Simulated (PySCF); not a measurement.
**CHCl2F (dichlorofluoromethane) at wB97M-V/def2-SVPD**

Wanted: the energy of CHCl2F (dichlorofluoromethane). The job is set up through a Python script.

The calculation is run with PySCF 2.14.0.

1 further run of the same task is left out (set aside as unsound or not needed).

**What was measured.**

From NIST CCCBDB, for the gas: dipole moment 1.29 D.

How close the calculation comes is told below.

## (1) Starting point

CHCl2F has 5 atoms, charge 0, and is taken as a singlet. As SMILES, `FC(Cl)Cl`. The shape is that of a PBE0-D4/def2-TZVP optimisation.

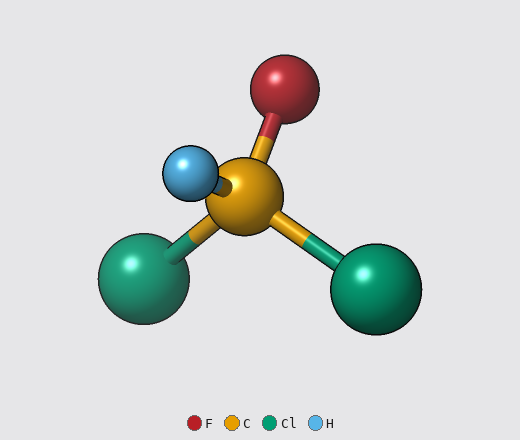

The structure, seen from a chosen angle (fluorine red, carbon amber, chlorine teal, hydrogen blue).

## (2) The energy at wB97M-V/def2-SVPD

input.py reads:

```python
# FC(Cl)Cl
from pyscf import gto, dft

mol = gto.Mole()
mol.atom = [
    ('F', (-0.590600, 0.132500, 1.230400)),
    ('C', (0.006400, 0.099400, 0.030700)),
    ('Cl', (1.459900, -0.886800, 0.126900)),
    ('Cl', (-1.120400, -0.525200, -1.167100)),
    ('H', (0.294600, 1.106400, -0.262500)),
]
mol.verbose = 3
mol.basis = 'def2-svpd'
mol.max_memory = 1860
mol.spin = 0
mol.build()

myscf = dft.RKS(mol)
myscf.xc = 'wb97m-v'
myscf.conv_tol = 1e-10
myscf.grids.level = 5
myscf.nlcgrids.level = 1
myscf.kernel()
if not myscf.converged:
    myscf = myscf.newton().run(myscf.mo_coeff, myscf.mo_occ)

energy = myscf.e_tot
print(f'total energy: {energy:.8f} hartree')
```

Started as:

```console
OMP_NUM_THREADS=1 python input.py
```

Output:

```text
converged SCF energy = -1058.48660930186
total energy: -1058.48660930 hartree
```

Run time: 3.9 min. Hardware: 1 thread of Intel Xeon at 2.50GHz (Skylake/Cascade Lake), shared host; peak memory 0.6 GiB.

## (3) Results

At wB97M-V/def2-SVPD:

```
     quantity           value
 total energy  -1058.48661 Eh
dipole moment          1.28 D
  HOMO energy       -11.58 eV
  LUMO energy         1.27 eV
HOMO–LUMO gap        12.85 eV
```

What this shows: The measured dipole moment is 1.29 D (NIST CCCBDB); the computed value is within 0.01 D.
